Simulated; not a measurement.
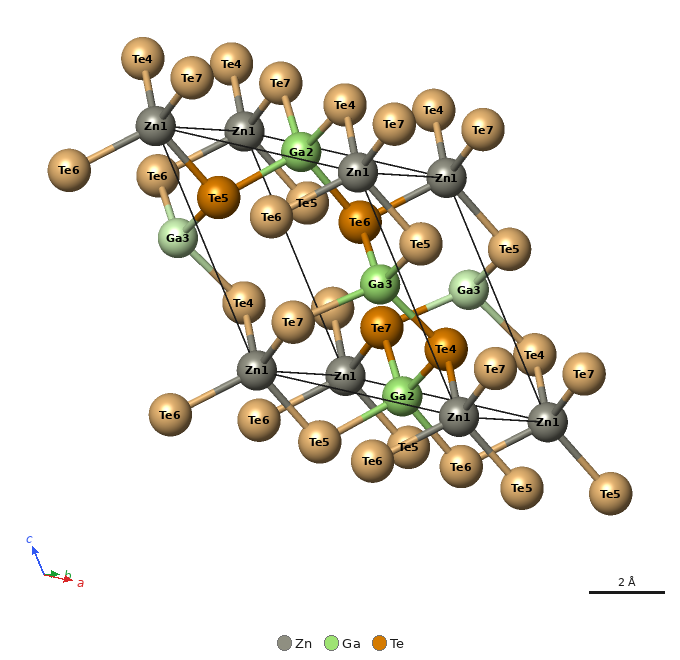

Fig. 1: The structure as given in the input (ball-and-stick view of the cell of the calculation, seen at an oblique angle; neighbours outside the cell are drawn fainter; atoms are numbered from 1 in the order of the input). An atom can appear more than once, as a periodic image. Near neighbours in the periodic cell (some may lie outside the picture): Zn has 4 Te at 2.66 Å; Ga has 4 Te at 2.64 Å; Te has 2 Ga at 2.64 Å and 1 Zn at 2.66 Å.

**Run report: ZnGa2Te4, single-point calculation**

The run: single-point calculation of ZnGa2Te4 (I-4, 7 atoms in the cell). Method and program: DFT PBE, scalar-relativistic, plane waves, PAW, no spin polarisation.

The structure derives from a Materials Project entry. Figures and captions count atoms from 1; the log counts them from 0 in places.

### Log
```
scf.n_extra_bands = 7 over 51 filled bands (N_el = 102.0): the run solves 58 bands
Engine: dft, x86_64-unknown-linux-gnu
Pseudopotentials: kind: paw
Pseudopotential: Zn, paw, valence charge 12, recommended cutoff 420 eV (normal), Zn.paw
Pseudopotential: Ga, paw, valence charge 13, recommended cutoff 420 eV (normal), Ga.paw
Pseudopotential: Te, paw, valence charge 16, recommended cutoff 420 eV (normal), Te.paw
Functional definition: PBE
  parameter kappa = 0.804
  parameter beta = 0.06672455060314922
  exchange = pbe_x(kappa = kappa, mu = beta*pi^2/3)
  correlation = pbe_c(beta = beta)
Crystal: 7 atoms, lattice volume = 215.605 Å³
Basis set: ecut = 500 eV, 5485 PW (Γ), exchange–correlation on 90×90×108 points (8 copies of the dense FFT grid, shifted against one another)
Bands: 58, of which v1, the nominal top of the filled ones, is band 51 counted from 1 (50 counted from 0)
Symmetry: 4 space group operations
Space group: I-4 (ITA 82), of the structure as read, at distance tolerance 6.0e-5 Å
k-points: 36 of 216 (time reversal used)
Non-local potential: Zn, projectors of the file, l = 0: 2, l = 1: 2, l = 2: 3, l = 3: 1
Non-local potential: Ga, projectors of the file, l = 0: 2, l = 1: 2, l = 2: 3, l = 3: 1
Non-local potential: Te, projectors of the file, l = 0: 2, l = 1: 2, l = 2: 2, l = 3: 2
PAW form: soft (Blöchl's): semilocal exchange-correlation on the pseudo side does not see the compensation charge
PAW one-centre angular grid: Zn, 590 points (default); XC on 64 Gauss nodes
PAW one-centre angular grid: Ga, 590 points (default); XC on 64 Gauss nodes
PAW one-centre angular grid: Te, 590 points (default); XC on 64 Gauss nodes
Initial density: read from a saved state, or passed on in memory by an earlier SCF of this step, an earlier step, the calling program or the single point that the run made first
Stability of the state it starts from, as read at its close in the unpolarized treatment: not read negative (Ritz values of 1 − χ₀K, real part plus size of imaginary part, from 0.97 to 1.3, by its mixing steps under the symmetry group of the SCF that read it)
Initial wavefunctions: pseudopotential atomic-orbital guess
Functional: x = pbe(κ = 0.804, μ = 0.2195149727645171), c = pbe(β = 0.06672455060314922)
iter 1 solved again at ethr=3.22e-7 eV; its pass at ethr=3.10e-3 eV (dr2=3.29e-4 eV) is discarded
SCF iter   1: F=—  HF=-38807.558695 eV  |F-HF|=—  |Δ(HF+E_count)|=         —  Δρ=2.61e-6  dr2=1.43e-8  ethr=3.22e-7  ⟨swp⟩=3.0  Hψ=13768  notcnv=0
eigensolver tolerance schedule: the retry pair's looser diagonalisation over-reported the residual by 23008.08 of it (diagonalisation noise at an unbounded share of the residual, at the tolerance the schedule requests for it); recorded, not acted on — ethr = c·dr2/N_el stays at c = 1.0e-1
preconditioner: auto → Resta (q_TF=auto, 2.408 Å⁻¹)  ε∞=4.0  [insulator: Δε(μ)=1.135 eV  Ē_g=11.570 eV  σ=0.050 eV  W_gap=1.00  n_scr=60 (ndim 8)  ℏωp=19.9 eV  f_vac=0.070  D(μ)=0.00/eV (n_scr^D=0)  ε∞_Penn≈4.0]
SCF iter   2: F=—  HF=-38807.558670 eV  |F-HF|=—  |Δ(HF+E_count)|=   2.48e-5  Δρ=1.61e-6  dr2=7.17e-9  ethr=1.40e-11  ⟨swp⟩=9.3  Hψ=10232  notcnv=0
SCF iter   3: F=-38807.558670 eV  HF=-38807.558670 eV  |F-HF|=3.68e-9  |Δ(HF+E_count)|=   5.36e-9  Δρ=1.11e-6  dr2=3.29e-9  ethr=7.03e-12  ⟨swp⟩=2.2  Hψ=5845  notcnv=0
SCF 1 converged in 3 iterations: F = -38807.558670 eV  dr2 = 3.29e-9
  greatest PAW one-centre occupation: 0.998 electrons in one spin orbital (limit 2), on the Te atom at site 6 (counted from 0), in its partial waves of l = 2
NSCF: frozen V_eff on 14 k-points
SCF converged after 3 iterations
Free energy (F): -38807.558670 eV
Harris-Foulkes:  -38807.558670 eV  (|F-HF|=3.68e-9)
Internal energy: -38807.558670 eV  (E = F + TS)
E sigma→0 (E₀):  -38807.558670 eV
Fermi energy:    7.449744 eV
--- Per-component energies (eV) ---
  E_band       = -1265.619455
  E_kinetic    = 1082.822463
  E_local      = -11939.608121  (includes V_loc(G=0)·N_el)
  E_nonlocal   = 223.717037
  E_hartree    = 6346.227293
  E_xc         = -770.856270
  E_vxc        = -582.135694  (∫ρ·V_xc dr)
  E_paw        = -24456.799967  (= ΣΔE_a)
  E_vpaw       = -2742.868893  (= ΣTr[D̂ρ^β])
  E_aug_tail   = -0.000286  (compensation charges beyond the density's cutoff)
  E_ewald      = -9293.060819
  E_smearing   = -0.000000  (= −TS)
  E_closure    = 0.000000  (closes the sum)
  Σ components = -38807.558670   (vs F -38807.558670, Δ=0.00e0)
--- Forces (eV/Å), atoms counted from 1 ---
  atom   1  Zn     0.00000000    -0.00000000     0.00000000
  atom   2  Ga     0.00000000    -0.00000000     0.00000000
  atom   3  Ga    -0.00000000    -0.00000000     0.00000000
  atom   4  Te     0.15934613     0.09722216     0.10519657
  atom   5  Te     0.09722216    -0.15934613    -0.10519657
  atom   6  Te    -0.09722216     0.15934613    -0.10519657
  atom   7  Te    -0.15934613    -0.09722216     0.10519657
  max |Σ_I F_I| component: 1.39e-17 eV/Å
--- Band table (eV; the first three rows and the last of 36) ---
  k-point 0: bands = ["-29.4612", "-29.4606", "-29.4598", "-29.4598", "-29.4594", "-29.4588", "-29.4583", "-29.4583", "-29.3802", "-29.3795", "-29.3791", "-29.3791", "-29.3523", "-29.3518", "-29.3510", "-29.3510", "-29.3337", "-29.3330", "-29.3327", "-29.3327", "-8.0012", "-7.9975", "-7.9975", "-7.9579", "-7.9452", "-7.9452", "-7.9243", "-7.9223", "-7.9143", "-7.9003", "-5.1360", "-3.4897", "-3.4897", "-3.4794", "-0.0081", "0.1787", "0.1832", "0.1832", "0.2004", "0.3828", "1.3314", "3.2058", "3.4236", "3.8522", "3.8522", "4.1806", "4.8934", "4.8934", "6.8127", "6.8814", "6.8814", "8.0166", "8.6257", "9.0908", "10.7184", "10.7184", "10.8335", "10.8509"]
  k-point 1: bands = ["-29.4613", "-29.4608", "-29.4598", "-29.4598", "-29.4593", "-29.4587", "-29.4584", "-29.4584", "-29.3801", "-29.3795", "-29.3791", "-29.3791", "-29.3525", "-29.3516", "-29.3510", "-29.3510", "-29.3339", "-29.3328", "-29.3327", "-29.3327", "-7.9990", "-7.9982", "-7.9982", "-7.9607", "-7.9444", "-7.9444", "-7.9257", "-7.9206", "-7.9147", "-7.9003", "-5.0556", "-3.6459", "-3.4944", "-3.4944", "0.0024", "0.1667", "0.1785", "0.1785", "0.1974", "0.5351", "1.2688", "3.1422", "3.6449", "3.9468", "3.9468", "4.4020", "4.9818", "4.9818", "6.1690", "6.6630", "6.6630", "8.3888", "8.6412", "9.2803", "9.9905", "10.3187", "10.3187", "10.6975"]
  k-point 2: bands = ["-29.4613", "-29.4610", "-29.4597", "-29.4597", "-29.4593", "-29.4585", "-29.4585", "-29.4585", "-29.3800", "-29.3796", "-29.3791", "-29.3791", "-29.3527", "-29.3514", "-29.3510", "-29.3510", "-29.3342", "-29.3327", "-29.3327", "-29.3325", "-7.9994", "-7.9994", "-7.9934", "-7.9676", "-7.9427", "-7.9427", "-7.9271", "-7.9188", "-7.9154", "-7.9003", "-4.8223", "-4.0330", "-3.5037", "-3.5037", "0.0241", "0.1450", "0.1693", "0.1693", "0.1916", "0.7711", "1.2168", "3.1734", "4.0746", "4.1652", "4.1652", "4.8193", "5.2023", "5.2023", "5.2914", "6.2157", "6.2157", "8.3382", "8.4841", "9.1729", "9.4434", "9.4434", "9.7981", "10.6733"]
  k-point 35: bands = ["-29.4605", "-29.4601", "-29.4601", "-29.4600", "-29.4592", "-29.4590", "-29.4588", "-29.4586", "-29.3798", "-29.3797", "-29.3792", "-29.3792", "-29.3522", "-29.3516", "-29.3512", "-29.3510", "-29.3333", "-29.3332", "-29.3329", "-29.3328", "-8.0110", "-7.9898", "-7.9844", "-7.9625", "-7.9623", "-7.9455", "-7.9228", "-7.9206", "-7.9131", "-7.9005", "-4.1779", "-4.1249", "-3.8681", "-3.7433", "0.0675", "0.1362", "0.1649", "0.1796", "0.2106", "0.8667", "0.9857", "1.9645", "3.2597", "4.2741", "4.7611", "5.0345", "5.4603", "5.7683", "5.9026", "6.2533", "6.3186", "8.4635", "8.5649", "9.4366", "10.7080", "11.1911", "11.3369", "11.3844"]
--- Band densities, each state counted as filled ---
  window                                       electrons  max residual (eV)  cut levels
  e_range: [-1.17, -0.56]                       1.824074             2.3e-6           0
  e_range: [0.56, 1.17]                         0.750000             1.6e-6           0
  e_range: [-7.48, -5.16]                      14.388889             1.8e-6           0
  e_range: [-5.16, -2.86]                       7.935185             1.4e-6           0
  e_range: [-7.49, -0.54]                      34.000000             2.3e-6           0
  e_range: [-12.62, -10.89]                     8.000000             8.3e-7           0
  e_range: [-15.49, -15.32]                    20.000000             2.2e-6           0
```

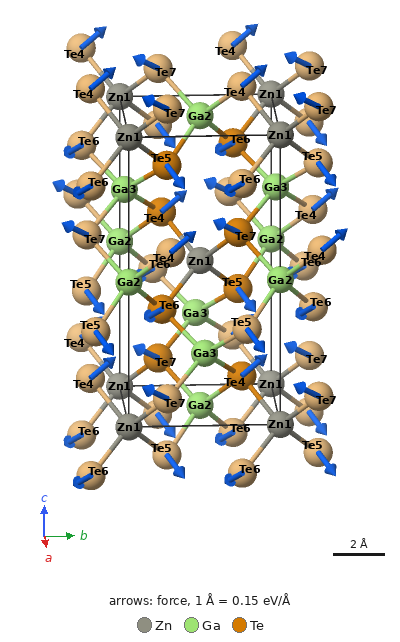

Fig. 2: Forces on the atoms as blue arrows (ball-and-stick view of the cell 2 times as large as that of the calculation, set on its symmetry axes, seen at an oblique angle; neighbours outside the cell are drawn fainter; atoms are numbered from 1 in the order of the input). The largest act on all 4 Te atoms (0.21 eV/Å). The geometry is not a stationary point of this energy.

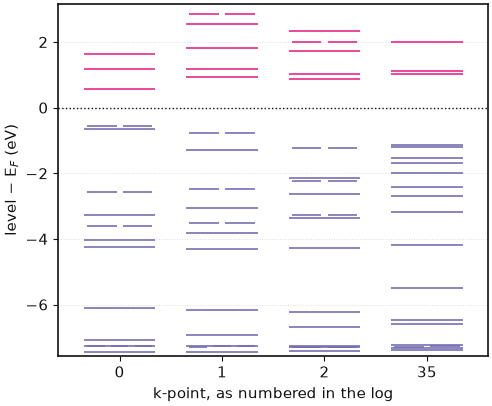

Fig. 3: Kohn–Sham levels near the Fermi level (dotted) at the few k-points that the log prints; levels within 0.02 eV of each other stand side by side. Among these points the highest filled and lowest empty levels are 1.14 eV apart, which is the gap on the mesh.

This output came from the following input.

### Input
```yaml
crystal:
  lattice:
    - [6.0137315714, 0.0, 0.0]
    - [0.0, 6.0137315714, 0.0]
    - [-3.0068657857, -3.0068657857, 5.9616955184]
  atoms:
    - { symbol: Zn, position: [0.0, 0.0, 0.0] }
    - { symbol: Ga, position: [0.5, 0.5, 0.0] }
    - { symbol: Ga, position: [0.75, 0.25, 0.5] }
    - { symbol: Te, position: [0.8943658, 0.39751617, 0.26490577] }
    - { symbol: Te, position: [0.1326104, 0.1056342, 0.73509423] }
    - { symbol: Te, position: [0.60248383, 0.62946003, 0.73509423] }
    - { symbol: Te, position: [0.37053997, 0.8673896, 0.26490577] }
basis:
  ecutwfc: 500
  fft_grid_basis: typed
kpoints:
  mp_grid: { grid: [6, 6, 6] }
hamiltonian:
  xc: pbe
  pseudopotentials: { kind: paw }
scf:
  occupations: { method: gaussian, width: 0.05 }
  n_extra_bands: 7
output:
  forces: true
  stress: false
  eigenvalues: true
  bader: false
  write_density: false
  volumetric_format: npy
  band_densities:
    - { e_range: [-1.17, -0.56] }
    - { e_range: [0.56, 1.17] }
    - { e_range: [-7.48, -5.16] }
    - { e_range: [-5.16, -2.86] }
    - { e_range: [-7.49, -0.54] }
    - { e_range: [-12.62, -10.89] }
    - { e_range: [-15.49, -15.32] }
  dos:
    e_range: [-30, 8]
    de: 0.02
    method: { smearing: { sigma: 0.03, scheme: gaussian } }
    projected: { site_lists: { Ga: [Ga], Te: [Te], Zn: [Zn] } }
checkpoint:
  read: start.run
  write: ck
  compress: false
  write_wavefunctions: false
  write_every: 100000
```

Command:
```bash
dft run input.yaml --threads 2 --pin off --max-ram 4096MiB --backend cpu --events-out ev --progress --plain --runs-dir out
```

### Summary

- outcome: converged
- space group (tolerance 0.01 Å): I-4 (82)
- electrons treated: 102
- free energy: −38807.5587 eV
- Fermi energy: 7.450 eV
- gap on the k-point mesh: 1.14 eV
- largest force (length of the vector): 0.214 eV/Å
- hardware: 2 threads of Intel Xeon @ 2.70GHz, 189 GiB of memory available, shared host
- wall time: 42 s (CPU time 79 s)
- peak memory: 0.85 GiB
